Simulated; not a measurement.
# Single-point calculation, with input and output: VH₂SO₂F

The run: single-point calculation of VH₂SO₂F, SMILES [OH][V]([OH])([F])=[S]. Method and program: RHF-CCSD(T), frozen core/def2-SVP.

The geometry comes from this level: PBE0-D4/def2-TZVP.

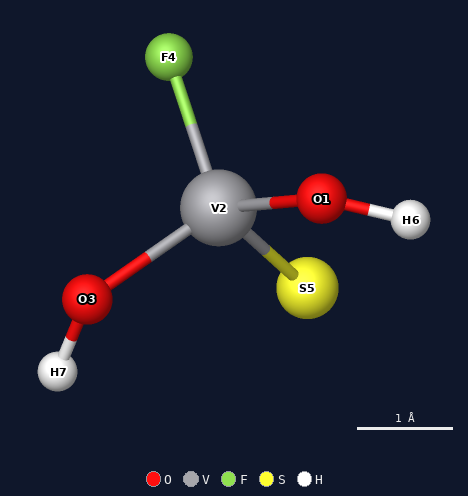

*The structure as given in the input (ball-and-stick view, seen at a tilt; atoms are numbered from 1 in the order of the input). Sticks mark near contacts.*

Bond lengths as drawn: F–V 1.73 Å, H–O 0.96 Å, O–V 1.74 Å and S–V 2.00 Å.

The input
```yaml
crystal:
  periodic: [false, false, false]
  atoms:
    - {symbol: O, position_ang: [-1.004849, 0.582068, 1.116512]}
    - {symbol: V, position_ang: [-0.030411, -0.335773, -0.000946]}
    - {symbol: O, position_ang: [1.610491, 0.250073, 0.069050]}
    - {symbol: F, position_ang: [-0.064912, -2.004531, 0.441821]}
    - {symbol: S, position_ang: [-0.744520, -0.119741, -1.852427]}
    - {symbol: H, position_ang: [-1.821381, 1.029979, 0.878727]}
    - {symbol: H, position_ang: [2.116780, 0.530025, -0.698537]}
basis:
  gaussian: {orbitals: def2-SVP}
correlation: {method: ccsd_t}
```

Run on 4 CPU threads, shared host.

What the program printed
```
Functional definition: HF
  name "HF"
  cite "Fock, Z. Phys. 61, 126 (1930) doi:10.1007/BF01340294"
  parent pbe
  exchange = exact_x
  correlation = 0
1000 factors; integrals over basis functions are off by at most 9.9e-4 eV
mean field evaluation 1: about -43257.9348 eV, gradient 8.1e1 eV
mean field evaluation 2: about -43258.0598 eV, gradient 8.1e1 eV
mean field evaluation 4: about -43272.0339 eV, gradient 3.1e1 eV
mean field evaluation 8: about -43273.7462 eV, gradient 1.0e0 eV
mean field evaluation 16: about -43273.8043 eV, gradient 8.8e-3 eV
mean field evaluation 32: about -43273.8033 eV, gradient 2.0e-1 eV
mean field evaluation 64: about -43266.8995 eV, gradient 2.3e0 eV
mean field evaluation 96: about -43268.4574 eV, gradient 3.7e-2 eV
mean field evaluation 128: about -43268.2065 eV, gradient 3.9e-2 eV
mean field evaluation 160: about -43267.0726 eV, gradient 8.7e-1 eV
mean field evaluation 192: about -43265.2810 eV, gradient 3.6e0 eV
mean field evaluation 224: about -43255.5920 eV, gradient 4.8e1 eV
mean field -43273.80433522 eV, -1590.2829772814 hartree, gradient 1.7e-6 eV, S^2 0.000000; 1 other end points of the search recorded, 0 dependent functions left out; unrestricted orbitals would lower it
mean field evaluation 256: about -43275.1847 eV, gradient 4.6e-1 eV
unrestricted determinant -43275.19018286 eV, -1590.3339062425 hartree, S^2 0.9128
13 core orbitals not correlated: weight in the atoms' cores, before any rotation towards them, 1.000 or more for the frozen orbitals, at most 0.000 for the correlated occupied ones
reference -43273.80433522 eV, -1590.2829772814 hartree; 20, 20 occupied and 68, 68 virtual orbitals, 1000 factors
second order -32.78109998 eV of doubles, -0.00000000 eV of singles
cycle   1  -26.55218036 eV  change     6.2e0 eV  update   5.4e-1
cycle   2  -30.14446040 eV  change    -3.6e0 eV  update   6.9e-1
cycle   3  -30.57338170 eV  change   -4.3e-1 eV  update   9.6e-2
cycle   4  -30.62291922 eV  change   -5.0e-2 eV  update   5.9e-2
cycle   5  -30.59049165 eV  change    3.2e-2 eV  update   2.8e-2
cycle   6  -30.62305387 eV  change   -3.3e-2 eV  update   1.1e-2
cycle   7  -30.61103195 eV  change    1.2e-2 eV  update   6.8e-3
cycle   8  -30.60110588 eV  change    9.9e-3 eV  update   3.9e-3
cycle   9  -30.60248154 eV  change   -1.4e-3 eV  update   1.5e-3
cycle  10  -30.60421855 eV  change   -1.7e-3 eV  update   7.6e-4
cycle  11  -30.60449588 eV  change   -2.8e-4 eV  update   4.6e-4
cycle  12  -30.60422614 eV  change    2.7e-4 eV  update   1.8e-4
cycle  13  -30.60416243 eV  change    6.4e-5 eV  update   1.2e-4
cycle  14  -30.60421045 eV  change   -4.8e-5 eV  update   5.1e-5
cycle  15  -30.60416621 eV  change    4.4e-5 eV  update   2.4e-5
```

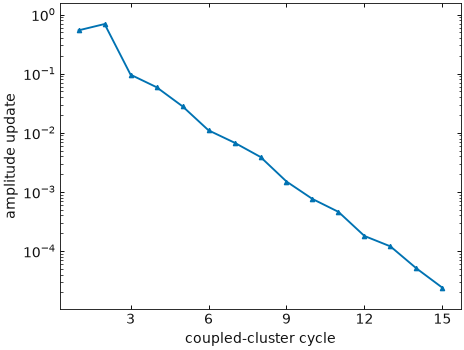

*Convergence of the coupled-cluster equations: amplitude update against the coupled-cluster cycle.*

The residual falls almost steadily, with no more than small rises.

```
perturbative correction -2.15916239 eV, -0.0793477544 hartree
Total energy: -43306.56766383 eV, -1591.4870073997 hartree
```

Results in brief

| quantity | value |
| --- | --- |
| outcome | converged |
| total energy | −43306.5677 eV |
| mean-field energy | −43273.8043 eV |
| CCSD correlation | −30.6042 eV |
| (T) correction | −2.1592 eV |
| T1 diagnostic | 0.037 |
| SCF solution under orbital rotations | stable within restricted orbitals |
| wall time | 12 s (CPU time 41 s) |
| peak memory | 0.48 GiB |
